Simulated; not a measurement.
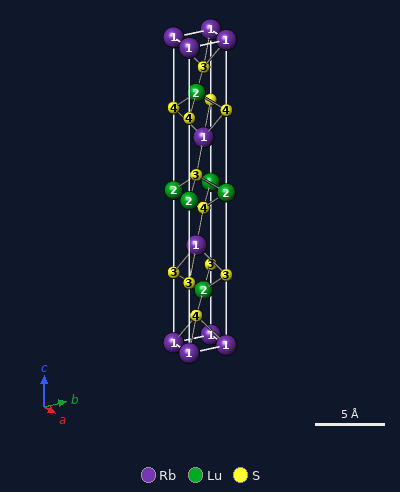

*The input geometry (ball-and-stick view of the cell 3 times as large as that of the calculation, set on its symmetry axes, seen slightly off an axis; atoms are numbered from 1 in the order of the input). An atom can appear more than once, as a periodic image.*

RbLuS2: single-point calculation

RbLuS2 (4 atoms in the cell), computed with DFT, PBEsol, paw_fr, spin-orbit coupling.

The structure derives from an entry of the Crystallography Open Database. Figures and captions count atoms from 1; the log counts them from 0 in places.

**The input**
```yaml
crystal:
  lattice:
    - [1.96738896178, 1.13587254669, 7.53935284765]
    - [-1.96738896178, 1.13587254669, 7.53935284765]
    - [0.0, -2.27174509337, 7.53935284765]
  atoms:
    - { symbol: Rb, position: [0.0, 0.0, 0.0] }
    - { symbol: Lu, position: [0.5, 0.5, 0.5] }
    - { symbol: S, position: [0.230235463789, 0.230235463789, 0.230235463789] }
    - { symbol: S, position: [0.769764536211, 0.769764536211, 0.769764536211] }
kpoints:
  mp_grid: { grid: [6, 6, 6] }
scf:
  occupations: { method: fermi_dirac, width: 0.3 }
hamiltonian:
  xc: pbesol
  pseudopotentials: { kind: paw_fr }
magnetization:
  noncollinear: true
  spin_orbit: true
output:
  forces: true
  stress: true
  eigenvalues: true
  eigenstates:
    nscf_kmesh: { grid: [8, 8, 8] }
    de_dk: true
    e_range: [-9, 12.078727943]
checkpoint:
  write: ck
  write_wavefunctions: false
basis:
  ecutrho_ratio: 9
```

Machine: 2 threads of Intel Xeon (Sapphire Rapids), 32 GiB of memory available, shared host.

Launch command:
```bash
dft run input.yaml --threads 2 --pin off --max-ram 6144MiB --backend cpu --events-out ev --progress --plain --runs-dir out
```

**The program's output**
```
basis.fft_grid_basis auto: the FFT boxes are laid along the combinations [[1, 0, -1], [0, 1, -1], [0, 0, 1]] of the cell's own vectors, 3.935, 3.935 and 7.874 Å long. The dense box has 40×40×80 points. Along the cell's own vectors, as sized, it would have 80×80×80, 4.00 times as many. Of the 12 symmetry operations that the crystal satisfies within crystal.symmetry.tolerance (time reversal apart; of a slab, those that keep its plane) the dense box along the cell's own vectors carries 12, and the one as laid loses 8 of those. basis.fft_grid_basis: typed keeps the cell's own vectors: state it where this run's energies or levels are differenced outside the engine with another run's, or held beside a run that keeps those vectors.
band count auto-derived: 62 (N_el = 46.0; filled up to band 46; 56 by the electrons, moments and atoms)
Engine: dft, x86_64-unknown-linux-gnu
Pseudopotentials: kind: paw_fr
Pseudopotential: Rb, paw_fr, valence charge 9, recommended cutoff 420 eV (normal), Rb.paw#standard-fr
Pseudopotential: Lu, paw_fr, valence charge 25, recommended cutoff 420 eV (normal), Lu.paw#standard-fr
Pseudopotential: S, paw_fr, valence charge 6, recommended cutoff 420 eV (normal), S.paw#standard-fr
Functional definition: PBEsol
  exchange = pbesol_x
  correlation = pbesol_c
non-collinear run that drives no moment, with spin-orbit: no starting moment large enough to seed its density (crystal.atoms[].spin), no starting occupations that ask for one, no magnetisation constraint and no magnetic field, so the semilocal B_xc is pinned to zero
Crystal: 4 atoms, lattice volume = 101.089 Å³
Basis set: ecut = 420 eV, 1999 PW (Γ), FFT grids on a1−a3, a2−a3, a3, exchange–correlation on 80×80×160 points (8 copies of the dense FFT grid, shifted against one another)
Bands: 62, of which v1, the nominal top of the filled ones, is band 46 counted from 1 (45 counted from 0)
Symmetry: 12 space group operations + 12 with time reversal
Magnetic group: BNS 166.98 (UNI 1328), of the structure as read, at distance tolerance 4.7e-5 Å
k-points: 32 of 216
Projection manifold: j_resolved (fully-relativistic pseudo-atomic orbitals)
Non-local potential: Rb, projectors of the file, l = 0: 3, l = 1: 4, l = 2: 4
Non-local potential: Lu, projectors of the file, l = 0: 3, l = 1: 4, l = 2: 4, l = 3: 6
Non-local potential: S, projectors of the file, l = 0: 2, l = 1: 4, l = 2: 4
PAW form: soft (Blöchl's): semilocal exchange-correlation on the pseudo side does not see the compensation charge
PAW frozen core: Rb, regenerated for the run's functional, and the local potential with it (the file was generated under x = pbe(κ = 0.804, μ = 0.2195149727645171), c = pbe(β = 0.06672455060314922))
PAW frozen core: Lu, regenerated for the run's functional, and the local potential with it (the file was generated under x = pbe(κ = 0.804, μ = 0.2195149727645171), c = pbe(β = 0.06672455060314922))
PAW frozen core: S, regenerated for the run's functional, and the local potential with it (the file was generated under x = pbe(κ = 0.804, μ = 0.2195149727645171), c = pbe(β = 0.06672455060314922))
PAW one-centre angular grid: Rb, 110 points (default); XC on 64 Gauss nodes
PAW one-centre angular grid: Lu, 590 points (default); XC on 64 Gauss nodes
PAW one-centre angular grid: S, 110 points (default); XC on 64 Gauss nodes
Initial density: superposition of atomic densities (chi_scale 0.1, normalization cell, long waves kept (reshape's long-wave potential 0.09 eV rms))
Initial wavefunctions: pseudopotential atomic-orbital guess
Functional: x = pbesol(κ = 0.804, μ = 0.12345679012345678), c = pbesol(β = 0.046)
SCF iter   1: F=—  HF=-19623.279248 eV  |F-HF|=—  |Δ(HF+E_count)|=         —  Δρ=3.24e-2  dr2=1.03e0  dr2_m=0.00e0 (ungated)  ethr=3.10e-3  |M|=0.00e0 ∫|m|=0.00e0 μB  |m|>n=0.0e0 m-floor=0.0e0 τ_xc=0.0e0  β_m=0.30  ⟨swp⟩=9.6  Hψ=5505  notcnv=0
preconditioner: auto → Resta (q_TF=auto, 2.393 Å⁻¹)  ε∞=5.2  [insulator: Δε(μ)=1.748 eV  Ē_g=10.832 eV  σ=0.300 eV  W_gap=0.89  n_scr=28 (ndim 8)  ℏωp=22.2 eV  f_vac=0.000  D(μ)=0.09/eV (n_scr^D=0)  ε∞_Penn≈5.2]
spin=Noncollinear: Resta preconditioning applied to the charge; magnetization (m_x, m_y, m_z) channels mix plain (no charge-response kernel on spin).
SCF iter   2: F=—  HF=-19623.083671 eV  |F-HF|=—  |Δ(HF+E_count)|=   1.96e-1  Δρ=2.12e-2  dr2=4.68e-1  dr2_m=0.00e0 (ungated)  ethr=2.23e-3  |M|=0.00e0 ∫|m|=0.00e0 μB  |m|>n=0.0e0 m-floor=0.0e0 τ_xc=0.0e0  β_m=0.50  ⟨swp⟩=2.5  Hψ=1802  notcnv=0
SCF iter   3: F=—  HF=-19622.980450 eV  |F-HF|=—  |Δ(HF+E_count)|=   1.03e-1  Δρ=9.35e-3  dr2=9.74e-2  dr2_m=0.00e0 (ungated)  ethr=1.02e-3  |M|=0.00e0 ∫|m|=0.00e0 μB  |m|>n=0.0e0 m-floor=0.0e0 τ_xc=0.0e0  β_m=0.46  ⟨swp⟩=2.2  Hψ=1663  notcnv=0
SCF iter   4: F=—  HF=-19622.955278 eV  |F-HF|=—  |Δ(HF+E_count)|=   2.52e-2  Δρ=4.21e-3  dr2=1.73e-2  dr2_m=0.00e0 (ungated)  ethr=2.12e-4  |M|=0.00e0 ∫|m|=0.00e0 μB  |m|>n=0.0e0 m-floor=0.0e0 τ_xc=0.0e0  β_m=0.73  ⟨swp⟩=2.2  Hψ=1796  notcnv=0
SCF iter   5: F=—  HF=-19622.963128 eV  |F-HF|=—  |Δ(HF+E_count)|=   7.85e-3  Δρ=2.31e-3  dr2=5.28e-3  dr2_m=0.00e0 (ungated)  ethr=3.75e-5  |M|=0.00e0 ∫|m|=0.00e0 μB  |m|>n=0.0e0 m-floor=0.0e0 τ_xc=0.0e0  β_m=0.68  ⟨swp⟩=2.1  Hψ=1897  notcnv=0
SCF iter   6: F=—  HF=-19622.962325 eV  |F-HF|=—  |Δ(HF+E_count)|=   8.04e-4  Δρ=4.52e-4  dr2=2.24e-4  dr2_m=0.00e0 (ungated)  ethr=1.15e-5  |M|=0.00e0 ∫|m|=0.00e0 μB  |m|>n=0.0e0 m-floor=0.0e0 τ_xc=0.0e0  β_m=0.84  ⟨swp⟩=2.0  Hψ=1620  notcnv=0
SCF iter   7: F=—  HF=-19622.962544 eV  |F-HF|=—  |Δ(HF+E_count)|=   2.20e-4  Δρ=1.17e-4  dr2=1.63e-5  dr2_m=0.00e0 (ungated)  ethr=4.87e-7  |M|=0.00e0 ∫|m|=0.00e0 μB  |m|>n=0.0e0 m-floor=0.0e0 τ_xc=0.0e0  β_m=0.92  ⟨swp⟩=2.5  Hψ=1839  notcnv=0
SCF iter   8: F=—  HF=-19622.962564 eV  |F-HF|=—  |Δ(HF+E_count)|=   1.99e-5  Δρ=2.79e-5  dr2=9.78e-7  dr2_m=0.00e0 (ungated)  ethr=3.54e-8  |M|=0.00e0 ∫|m|=0.00e0 μB  |m|>n=0.0e0 m-floor=0.0e0 τ_xc=0.0e0  β_m=0.96  ⟨swp⟩=2.0  Hψ=1733  notcnv=0
SCF iter   9: F=—  HF=-19622.962667 eV  |F-HF|=—  |Δ(HF+E_count)|=   1.02e-4  Δρ=1.12e-5  dr2=1.76e-7  dr2_m=0.00e0 (ungated)  ethr=2.13e-9  |M|=0.00e0 ∫|m|=0.00e0 μB  |m|>n=0.0e0 m-floor=0.0e0 τ_xc=0.0e0  β_m=0.98  ⟨swp⟩=2.1  Hψ=1780  notcnv=0
SCF iter  10: F=—  HF=-19622.962667 eV  |F-HF|=—  |Δ(HF+E_count)|=   1.54e-8  Δρ=2.34e-6  dr2=1.01e-8  dr2_m=0.00e0 (ungated)  ethr=3.83e-10  |M|=0.00e0 ∫|m|=0.00e0 μB  |m|>n=0.0e0 m-floor=0.0e0 τ_xc=0.0e0  β_m=0.99  ⟨swp⟩=2.0  Hψ=1764  notcnv=0
SCF iter  11: F=—  HF=-19622.962667 eV  |F-HF|=—  |Δ(HF+E_count)|=   3.79e-9  Δρ=1.04e-6  dr2=1.53e-9  dr2_m=0.00e0 (ungated)  ethr=2.20e-11  |M|=0.00e0 ∫|m|=0.00e0 μB  |m|>n=0.0e0 m-floor=0.0e0 τ_xc=0.0e0  β_m=0.99  ⟨swp⟩=2.4  Hψ=1913  notcnv=0
SCF iter  12: F=—  HF=-19622.962667 eV  |F-HF|=—  |Δ(HF+E_count)|=  2.26e-10  Δρ=1.98e-7  dr2=7.95e-11  dr2_m=0.00e0 (ungated)  ethr=3.34e-12  |M|=0.00e0 ∫|m|=0.00e0 μB  |m|>n=0.0e0 m-floor=0.0e0 τ_xc=0.0e0  β_m=0.98  ⟨swp⟩=2.0  Hψ=1697  notcnv=0
SCF iter  13: F=—  HF=-19622.962667 eV  |F-HF|=—  |Δ(HF+E_count)|=  7.28e-12  Δρ=9.43e-8  dr2=9.26e-12  dr2_m=0.00e0 (ungated)  ethr=1.00e-12  |M|=0.00e0 ∫|m|=0.00e0 μB  |m|>n=0.0e0 m-floor=0.0e0 τ_xc=0.0e0  β_m=0.94  ⟨swp⟩=12.3  Hψ=7800  notcnv=0
SCF iter  14: F=-19622.962667 eV  HF=-19622.962667 eV  |F-HF|=0.00e0  |Δ(HF+E_count)|=    0.00e0  Δρ=4.49e-8  dr2=2.39e-12  dr2_m=0.00e0 (ungated)  ethr=1.00e-12  |M|=0.00e0 ∫|m|=0.00e0 μB  |m|>n=0.0e0 m-floor=0.0e0 τ_xc=0.0e0  ⟨swp⟩=7.6  Hψ=5348  notcnv=0
SCF 1 converged in 14 iterations: F = -19622.962667 eV  dr2 = 2.39e-12
  greatest PAW one-centre occupation: 0.998 electrons in one spin orbital (limit 2), on the Lu atom at site 1 (counted from 0), in its partial waves of l = 0
```

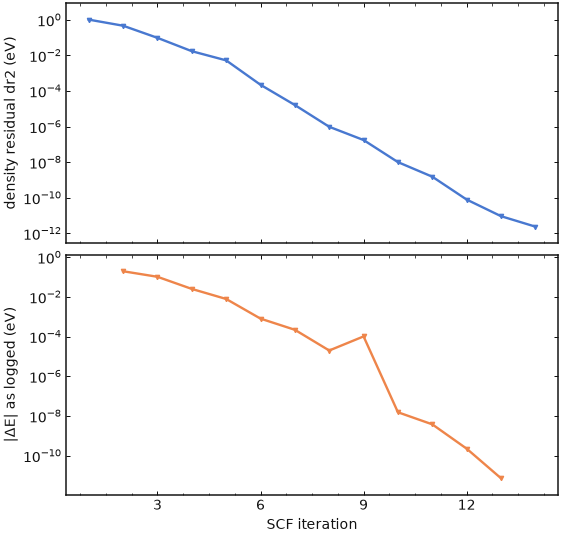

*Convergence of the self-consistent field: density residual dr2 and size of the energy change against the SCF iteration.*

The residual falls at every step.

```
NSCF: frozen V_eff on 65 k-points
SCF converged after 14 iterations
Magnetization: |M| = 0.0000 μB,  M = (+0.0000, +0.0000, +0.0000) μB
Absolute magnetization: 0.0000 μB (∫|m|)
  site 0: m = (+0.0000, +0.0000, +0.0000) μB, |m| = 0.0000 μB  (R = 1.34 Å)
  site 1: m = (+0.0000, +0.0000, +0.0000) μB, |m| = 0.0000 μB  (R = 1.11 Å)
  site 2: m = (+0.0000, +0.0000, +0.0000) μB, |m| = 0.0000 μB  (R = 1.11 Å)
  site 3: m = (+0.0000, +0.0000, +0.0000) μB, |m| = 0.0000 μB  (R = 1.11 Å)
Free energy (F): -19622.962667 eV
Harris-Foulkes:  -19622.962667 eV  (|F-HF|=0.00e0)
Internal energy: -19622.927119 eV  (E = F + TS)
E sigma→0 (E₀):  -19622.944893 eV
Entropy (-TS):   -0.035548 eV (-8.887 meV/atom)
Fermi energy:    8.628632 eV
--- Per-component energies (eV) ---
  E_band       = -149.637326
  E_kinetic    = 828.787556
  E_local      = -9757.831340  (includes V_loc(G=0)·N_el)
  E_nonlocal   = 812.491522
  E_hartree    = 4118.644003
  E_xc         = -540.693295
  E_vxc        = -572.200842  (∫ρ·V_xc dr)
  E_paw        = -11009.940190  (= ΣΔE_a)
  E_vpaw       = 301.827897  (= ΣTr[D̂ρ^β])
  E_aug_tail   = 0.000003  (compensation charges beyond the density's cutoff)
  E_ewald      = -4075.830417
  E_core_change = 1.445038  (= ΣΔE_core)
  E_smearing   = -0.035548  (= −TS)
  E_closure    = -0.000000  (closes the sum)
  Σ components = -19622.962667   (vs F -19622.962667, Δ=0.00e0)
--- Forces (eV/Å), atoms counted from 1 ---
  atom   1  Rb     0.00000000     0.00000000     0.00000000
  atom   2  Lu    -0.00000000     0.00000000     0.00000000
  atom   3  S      0.00000000    -0.00000000    -0.01456459
  atom   4  S      0.00000000     0.00000000     0.01456459
  max |Σ_I F_I| component: 1.16e-18 eV/Å
--- Stress (GPa, compression-positive) ---
       -0.174902       0.000000       0.000000
        0.000000      -0.174902       0.000000
        0.000000       0.000000      -0.057879
  P = ⅓ Tr σ = -0.1359 GPa (-1.359 kbar)
--- Band table (eV; the first three rows and the last of 32) ---
  k-point 0: bands = ["-47.3257", "-47.3257", "-23.0487", "-23.0487", "-18.4984", "-18.4984", "-16.2355", "-16.2355", "-16.1410", "-16.1410", "-4.3918", "-4.3918", "-3.9869", "-3.9869", "-2.8093", "-2.8093", "-2.0817", "-2.0817", "-1.8314", "-1.8314", "3.0489", "3.0489", "3.0670", "3.0670", "3.0786", "3.0786", "4.0473", "4.0473", "4.5059", "4.5059", "4.5719", "4.5719", "4.5819", "4.5819", "4.5981", "4.5981", "5.6430", "5.6430", "5.6537", "5.6537", "7.1709", "7.1709", "7.4238", "7.4238", "7.5153", "7.5153", "10.5587", "10.5587", "11.0251", "11.0251", "11.0905", "11.0905", "11.1936", "11.1936", "12.8929", "12.8929", "13.1238", "13.1238", "13.1526", "13.1526", "13.9189", "13.9189"]
  k-point 1: bands = ["-47.3248", "-47.3248", "-23.0546", "-23.0546", "-18.4806", "-18.4806", "-16.2399", "-16.2399", "-16.1689", "-16.1689", "-4.2304", "-4.2304", "-3.9026", "-3.9026", "-2.9004", "-2.9004", "-2.1910", "-2.1910", "-1.9336", "-1.9336", "3.0498", "3.0498", "3.0642", "3.0642", "3.0773", "3.0773", "4.3222", "4.3222", "4.5110", "4.5110", "4.5737", "4.5737", "4.5870", "4.5870", "4.6196", "4.6196", "5.3592", "5.3592", "5.7520", "5.7520", "6.3373", "6.3373", "7.0884", "7.0884", "7.1755", "7.1755", "10.7077", "10.7077", "11.1765", "11.1765", "11.6794", "11.6794", "12.0808", "12.0808", "12.6519", "12.6519", "13.3401", "13.3401", "13.5404", "13.5404", "14.6926", "14.6926"]
  k-point 2: bands = ["-47.3231", "-47.3231", "-23.0664", "-23.0664", "-18.4446", "-18.4446", "-16.2700", "-16.2700", "-16.2016", "-16.2016", "-3.9849", "-3.9849", "-3.6904", "-3.6904", "-3.0307", "-3.0307", "-2.3645", "-2.3645", "-2.1141", "-2.1141", "3.0541", "3.0541", "3.0652", "3.0652", "3.0788", "3.0788", "4.2877", "4.2877", "4.5160", "4.5160", "4.5822", "4.5822", "4.5907", "4.5907", "4.6856", "4.6856", "4.9669", "4.9669", "5.6053", "5.6053", "5.9028", "5.9028", "6.6189", "6.6189", "6.7422", "6.7422", "10.2172", "10.2172", "11.8640", "11.8640", "12.3936", "12.3936", "12.6318", "12.6318", "13.1853", "13.1853", "13.8092", "13.8092", "14.0428", "14.0428", "14.5641", "14.5641"]
  k-point 31: bands = ["-47.3257", "-47.3257", "-23.0487", "-23.0487", "-18.4985", "-18.4985", "-16.2351", "-16.2351", "-16.1410", "-16.1410", "-4.6663", "-4.6663", "-3.4276", "-3.4276", "-2.9284", "-2.9284", "-2.0818", "-2.0818", "-2.0631", "-2.0631", "3.0485", "3.0485", "3.0588", "3.0588", "3.0779", "3.0779", "4.4855", "4.4855", "4.5680", "4.5680", "4.5691", "4.5691", "4.5713", "4.5713", "4.5971", "4.5971", "5.6867", "5.6867", "5.6979", "5.6979", "6.3159", "6.3159", "7.3139", "7.3139", "7.4062", "7.4062", "11.0698", "11.0698", "11.1658", "11.1658", "11.2703", "11.2703", "11.4276", "11.4276", "12.7564", "12.7564", "13.7259", "13.7259", "13.8869", "13.8869", "13.9502", "13.9502"]
--- Fermi surface from the table of eigenstates not read: on its mesh, or on one of the eight of every second point, the electrons fill whole bands (an insulator's do; a metal wants a denser output.eigenstates.nscf_kmesh) ---
```

**Results in brief**

- outcome: converged
- space group (tolerance 0.01 Å): R-3m (166)
- electrons treated: 46
- free energy: −19622.9627 eV
- Fermi energy: 8.629 eV
- net moment of the cell: 0.00 μB
- integrated absolute moment: 0.00 μB
- pressure: −0.14 GPa
- largest force (length of the vector): 0.015 eV/Å
- wall time: 48 s (CPU time 96 s)
- peak memory: 1 GiB

**Notes**

Settings chosen away from the usual ones: basis.ecutrho_ratio = 9, scf.occupations.method = "fermi_dirac", scf.occupations.width = 0.3. These settings are looser than, or depart from, a standard set-up, so the numbers are not reference values for this system.
